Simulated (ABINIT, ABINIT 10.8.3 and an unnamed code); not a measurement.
## Do two plane-wave codes agree on SnS (Pnma)?

Aim: repeat a many-body step on SnS (Pnma) in a second program.

Calculated with ABINIT 10.8.3 and the unnamed code; PBE and many-body steps on it, plane waves.

## 1. Set-up

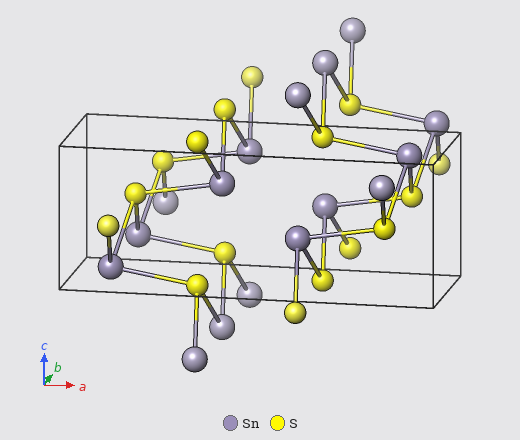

The cell as given, slightly off an axis (tin purple, sulfur yellow). 1×2×1 cells are drawn. Some periodic images of atoms are drawn too.

The cell and positions come from the Crystallography Open Database and are kept as given unless a step says otherwise.

## 2. Empty states on the mesh, 1×4×4 mesh, 406 bands

This step: ABINIT 10.8.3; DFT, PBE, plane waves, norm-conserving pseudopotentials.

The sums over transitions need many empty states on a uniform mesh; this step solves for them.

run.abi reads:

```
acell 3*1.0 Angstrom
rprim 
  11.200000000000 0.000000000000 0.000000000000
  0.000000000000 3.987000000000 0.000000000000
  0.000000000000 0.000000000000 4.334000000000
ntypat 2
znucl 50 16
natom 8
typat 1 1 1 1 2 2 2 2
xred 
  0.119400000000 0.250000000000 0.119800000000
  0.380600000000 0.750000000000 0.619800000000
  0.619400000000 0.250000000000 0.380200000000
  0.880600000000 0.750000000000 0.880200000000
  0.850800000000 0.250000000000 0.479300000000
  0.649200000000 0.750000000000 0.979300000000
  0.350800000000 0.250000000000 0.020700000000
  0.149200000000 0.750000000000 0.520700000000
pp_dirpath "pseudos"
pseudos "Sn.upf, S.upf"
ecut 38
ngkpt 1 4 4
nshiftk 1
shiftk 0 0 0
kptopt 1
chksymbreak 0
iscf -2
irdden 1
istwfk *1
nband 406
nbdbuf 36
tolwfr 1e-09
nstep 60
prtvol 0
indata_prefix "in"
outdata_prefix "out"
tmpdata_prefix "tmp"
```

Run with:

```bash
$ OMP_NUM_THREADS=1 mpirun -n 8 abinit run.abi > log
```

Numbers of over 12 decimals in the logs are rounded to 6 here.

The program printed:

```text
.Version 10.8.3 of ABINIT. v10.8.2 released Aug 2026.

 Symmetries : space group Pn m a (# 62); Bravais oP (primitive ortho.)
[... echo of the input left out ...]
== DATASET  1 ==================================================================
-   mpi_nproc: 8, omp_nthreads: 1 (-1 if OMP is not activated)
-    --> not optimal distribution: autoparal keyword recommended in input file <--

--- !DatasetInfo
iteration_state: {dtset: 1, }
dimensions: {natom: 8, nkpt: 9, mband: 406, nsppol: 1, nspinor: 1, nspden: 1, mpw: 14643, }
cutoff_energies: {ecut:  38.0, pawecutdg:  -1.0, }
[...]
2.93022    2.93380    2.93476    2.93821    2.94813    2.94821    2.96387    2.97222
   2.97245    2.97946    2.98070    2.99226    2.99344    2.99686    3.01177    3.02096
   3.02991    3.04236    3.04967    3.06841    3.07089    3.08221
 prteigrs : prtvol=0 or 1, do not print more k-points.

== END DATASET(S) ==============================================================
================================================================================

 -outvars: echo values of variables after computation  --------
            nband         406
             nkpt           9
          spgroup          62
 [... the other variables as echoed above ...]

 Calculation completed.
```

Elapsed: 12 min, on 8 MPI ranks of AMD EPYC 9R45, shared host; peak memory 1.7 GiB.

Numbers from this step:

| Property | Result |
| --- | --- |
| gap | 1.028 eV |
| k of the valence top | 0, 0, 0.5 |
| k of the conduction bottom | 0, 0, 0 |
| least direct gap | 1.418 eV |
| k points computed | 9 |
| lowest point of the top converged band, above the valence top | 70.2808 eV |

On this mesh the gap is 1.028 eV.

The density comes from a self-consistent run that is not shown.

## 3. Screening, 1×4×4 mesh, 184 bands, screening to 114.3 eV

The RPA dielectric matrix is built and inverted for each q.

This step: RPA screening on PBE, plane waves, norm-conserving pseudopotentials.

run.abi, as its differences from that of step 2:

```diff
@@ -26,10 +26,11 @@
 chksymbreak 0
-iscf -2
-irdden 1
 istwfk *1
-nband 406
-nbdbuf 36
-tolwfr 1e-09
-nstep 60
-prtvol 0
+occopt 1
+irdwfk 1
+optdriver 3
+nband 184
+ecuteps 4.2
+inclvkb 2
+awtr 1
+symchi 1
 indata_prefix "in"
```

The program printed:

```text
.Version 10.8.3 of ABINIT. v10.8.2 released Aug 2026.

 Symmetries : space group Pn m a (# 62); Bravais oP (primitive ortho.)
[... echo of the input left out ...]
== DATASET  1 ==================================================================
-   mpi_nproc: 8, omp_nthreads: 1 (-1 if OMP is not activated)

--- !DatasetInfo
iteration_state: {dtset: 1, }
dimensions: {natom: 8, nkpt: 9, mband: 184, nsppol: 1, nspinor: 1, nspden: 1, mpw: 14643, }
cutoff_energies: {ecut:  38.0, pawecutdg:  -1.0, }
electrons: {nelect:   1.12000000E+02, charge:   0.00000000E+00, occopt:   1.00000000E+00, tsmear:   1.00000000E-02, }

 SCREENING: Calculation of the susceptibility and dielectric matrices

 Based on a program developped by R.W. Godby, V. Olevano, G. Onida, and L. Reining.
 Incorporated in ABINIT by V. Olevano, G.-M. Rignanese, and M. Torrent.
.Using double precision arithmetic ; gwpc =  8

[... cell and pseudopotentials left out ...]
--------------------------------------------------------------------------------

 ==== K-mesh for the wavefunctions ====
 Number of points in the irreducible wedge :     9
[... list of points left out ...]
 Together with  8 symmetry operations and time-reversal symmetry
 yields    16 points in the full Brillouin Zone.

 ==== Q-mesh for the screening function ====
 Number of points in the irreducible wedge :     9
[... list of points left out ...]
 Together with  8 symmetry operations and time-reversal symmetry
 yields    16 points in the full Brillouin Zone.

 setmesh: FFT mesh size selected  =    90x   30x   36
          total number of points  =        97200

 vcoul_init : cutoff-mode = AUXILIARY_FUNCTION
 q-points for optical limit:   1
     1)      0.000010    0.000020    0.000030

- screening: taking advantage of time-reversal symmetry
- Maximum band index for partially occupied states nbvw = 56
- Remaining bands to be divided among processors   nbcw = 128
- Number of bands treated by each node ~16

 Number of electrons calculated from density =  112.0000; Expected =  112.0000
 average of density, n =  0.085757
 r_s =    1.4067
 omega_plasma =   28.2481 [eV]

 calculating chi0 at frequencies [eV] :
  1    0.000000E+00    0.000000E+00
  2    0.000000E+00    2.824813E+01

--------------------------------------------------------------------------------
  q-point number  1        q = ( 0.000000, 0.000000, 0.000000) [r.l.u.]
--------------------------------------------------------------------------------
[... chi0 elements left out ...]
 For q-point:  0.000010 0.000020 0.000030
  dielectric constant =  13.1335
  dielectric constant without local fields =  15.0220

  Average fulfillment of the sum rule on Im[epsilon] for q-point    1 :     43.01  [%]
[... wings left out ...]
  q-point number  2        q = ( 0.000000, 0.250000, 0.000000) [r.l.u.]
--------------------------------------------------------------------------------
[... chi0 elements left out ...]
  Average fulfillment of the sum rule on Im[epsilon] for q-point    2 :     45.46  [%]

 [... 7 further q-points ...]
```

It took 2.8 min on 8 MPI ranks; peak memory 10 GiB.

This step gave:

```yaml
eps_infinity_with_local_fields_on_this_mesh_along_the_program_s_q_direction: 13.13
the_same_without_local_fields: 15.02
plasma_frequency: 28.25 eV
plane_waves_in_the_screening_matrix: 531
```

Local fields lower ε∞ by 13 %. On a Γ-centred mesh this coarse the value itself is usually too large, while a short band sum pulls it down.

## 4. ABINIT, norm-conserving, Godby-Needs plasmon pole

The self-energy is evaluated for the states that the input lists, and the levels follow from it, in one-shot runs by the linearised quasiparticle equation.

This step: G0W0 on PBE, plane waves, norm-conserving pseudopotentials.

run.abi, as its differences from that of step 3:

```diff
@@ -29,8 +29,19 @@
 irdwfk 1
-optdriver 3
+optdriver 4
 nband 184
+gwcalctyp 0
+ecutsigx 38
+symsigma 1
+nkptgw 3
+kptgw 
+  0.0000000000 0.0000000000 0.5000000000
+  0.0000000000 0.0000000000 0.0000000000
+  0.0000000000 0.2500000000 0.0000000000
+bdgw 
+  55 58
+  55 58
+  55 58
 ecuteps 4.2
-inclvkb 2
-awtr 1
-symchi 1
+irdscr 1
+ppmodel 1
 indata_prefix "in"
```

The program printed:

```text
.Version 10.8.3 of ABINIT. v10.8.2 released Aug 2026.

 Symmetries : space group Pn m a (# 62); Bravais oP (primitive ortho.)
[... echo of the input left out ...]
== DATASET  1 ==================================================================
-   mpi_nproc: 8, omp_nthreads: 1 (-1 if OMP is not activated)

--- !DatasetInfo
iteration_state: {dtset: 1, }
dimensions: {natom: 8, nkpt: 9, mband: 184, nsppol: 1, nspinor: 1, nspden: 1, mpw: 14643, }
cutoff_energies: {ecut:  38.0, pawecutdg:  -1.0, }
electrons: {nelect:   1.12000000E+02, charge:   0.00000000E+00, occopt:   1.00000000E+00, tsmear:   1.00000000E-02, }

 SIGMA: Calculation of the GW corrections

 Based on a program developped by R.W. Godby, V. Olevano, G. Onida, and L. Reining.
 Incorporated in ABINIT by V. Olevano, G.-M. Rignanese, and M. Torrent.
.Using double precision arithmetic ; gwpc =  8

[... cell and pseudopotentials left out ...]
--------------------------------------------------------------------------------

 ==== K-mesh for the wavefunctions ====
 Number of points in the irreducible wedge :     9
[... list of points left out ...]
 Together with  8 symmetry operations and time-reversal symmetry
 yields    16 points in the full Brillouin Zone.

 ==== Q-mesh for screening function ====
 Number of points in the irreducible wedge :     9
[... list of points left out ...]
 Together with  8 symmetry operations and time-reversal symmetry
 yields    16 points in the full Brillouin Zone.

 vcoul_init : cutoff-mode = AUXILIARY_FUNCTION
 q-points for optical limit:   1
     1)      0.000010    0.000020    0.000030
 setmesh: FFT mesh size selected  =   128x   50x   54
          total number of points  =       345600

 Number of electrons calculated from density =  112.0000; Expected =  112.0000
 average of density, n =  0.085757
 r_s =    1.4067
 omega_plasma =   28.2481 [eV]

 === KS Band Gaps ===
  >>>> For spin  1
   Minimum direct gap =   1.4178 [eV], located at k-point      :   0.0000  0.2500  0.0000
   Fundamental gap    =   1.0279 [eV], Top of valence bands at :   0.0000  0.0000  0.5000
                                       Bottom of conduction at :   0.0000  0.0000  0.0000
 SIGMA fundamental parameters:
 PLASMON POLE MODEL  1
 number of plane-waves for SigmaX                14641
 number of plane-waves for SigmaC and W            531
 number of plane-waves for wavefunctions         14641
 number of bands                                   184
 number of independent spin polarizations            1
 number of spinorial components                      1
 number of k-points in IBZ                           9
 number of q-points in IBZ                           9
 number of symmetry operations                       8
 number of k-points in BZ                           16
 number of q-points in BZ                           16
 number of frequencies for dSigma/dE                 9
 frequency step for dSigma/dE [eV]                0.25
 number of omega for Sigma on real axis              0
 max omega for Sigma on real axis  [eV]           0.00
 zcut for avoiding poles [eV]                     0.10

 EPSILON^-1 parameters (SCR file):
 dimension of the eps^-1 matrix on file            531
 dimension of the eps^-1 matrix used               531
 number of plane-waves for wavefunctions         14641
 number of bands                                   184
 number of q-points in IBZ                           9
 number of frequencies                               2
 number of real frequencies                          1
 number of imag frequencies                          1

 matrix elements of self-energy operator (all in [eV])

 Perturbative Calculation

--- !SelfEnergy_ee
iteration_state: {dtset: 1, }
kpoint     : [   0.000,    0.000,    0.500, ]
spin       : 1
KS_gap     :    1.593
QP_gap     :    1.859
Delta_QP_KS:    0.266
data: !SigmaeeData |
     Band     E0 <VxcDFT>   SigX SigC(E0)      Z dSigC/dE  Sig(E)    E-E0       E
       55   6.425 -13.141 -13.819   0.882   0.787  -0.271 -12.980   0.160   6.585
       56   6.425 -13.141 -13.819   0.882   0.787  -0.271 -12.980   0.160   6.585
       57   8.019 -11.387  -7.920  -2.934   0.799  -0.251 -10.961   0.426   8.445
       58   8.019 -11.387  -7.920  -2.934   0.799  -0.251 -10.961   0.426   8.445

--- !SelfEnergy_ee
iteration_state: {dtset: 1, }
kpoint     : [   0.000,    0.000,    0.000, ]
spin       : 1
KS_gap     :    1.473
QP_gap     :    1.942
Delta_QP_KS:    0.469
data: !SigmaeeData |
     Band     E0 <VxcDFT>   SigX SigC(E0)      Z dSigC/dE  Sig(E)    E-E0       E
       55   5.718 -12.859 -15.107   2.116   0.772  -0.296 -12.961  -0.102   5.615
       56   5.980 -13.082 -15.043   1.926   0.773  -0.294 -13.109  -0.028   5.953
[...]
--- !SelfEnergy_ee
iteration_state: {dtset: 1, }
kpoint     : [   0.000,    0.250,    0.000, ]
spin       : 1
KS_gap     :    1.418
QP_gap     :    1.680
Delta_QP_KS:    0.262
data: !SigmaeeData |
     Band     E0 <VxcDFT>   SigX SigC(E0)      Z dSigC/dE  Sig(E)    E-E0       E
[...]
56   6.269 -13.388 -14.585   1.306   0.781  -0.280 -13.303   0.085   6.354
       57   7.687 -10.739  -7.294  -3.010   0.798  -0.253 -10.392   0.347   8.034
       58   7.944 -10.945  -6.849  -3.493   0.799  -0.252 -10.463   0.482   8.426

== END DATASET(S) ==============================================================
================================================================================

 -outvars: echo values of variables after computation  --------
           etotal      0.0000000000E+00
            nband         184
             nkpt           9
          spgroup          62
 [... the other variables as echoed above ...]

 Calculation completed.
```

It took 38 s on 8 MPI ranks; peak memory 6 GiB; 5.1 min of CPU time.

Numbers from this step:

```yaml
g0w0_gap_on_the_points_computed: 1.310 eV
starting_gap_on_the_mesh: 1.028 eV
k_of_the_valence_top: 0, 0, 0.5
k_of_the_conduction_bottom: 0, 0, 0
z_at_the_valence_top: 0.787
z_at_the_conduction_bottom: 0.799
least_direct_g0w0_gap_on_the_computed_points: 1.680 eV
```

The gap on the mesh goes from 1.03 eV to 1.31 eV, a correction of +0.28 eV.

(Continued in part 2 of 2.)

[Paths, hosts, dates, memory and timing lines, banners, echoed tables and standing remarks are left out of the program output.]

[Logs are printed without paths, hosts, clocks, repeated set-up lines and the standing remarks that a program may print on its own settings, such as how far it seeks lower states.]

[Runs of the session that timed out or met a known fault of the program may be left out.]

[Hosts, paths, dates, database ids (printed as entryN), source tags and the programs' standing remarks are cut or masked in the printed files.]

[G0W0 gaps are taken among the corrected bands and points alone; a level outside them can change the order at an edge.]

[Where the unnamed code stands beside ABINIT at settings called matched, ABINIT's density can come from a denser mesh and the files from another edition; pairs whose starting gaps differed by over 0.03 eV were left out, so agreement reads better than it is.]
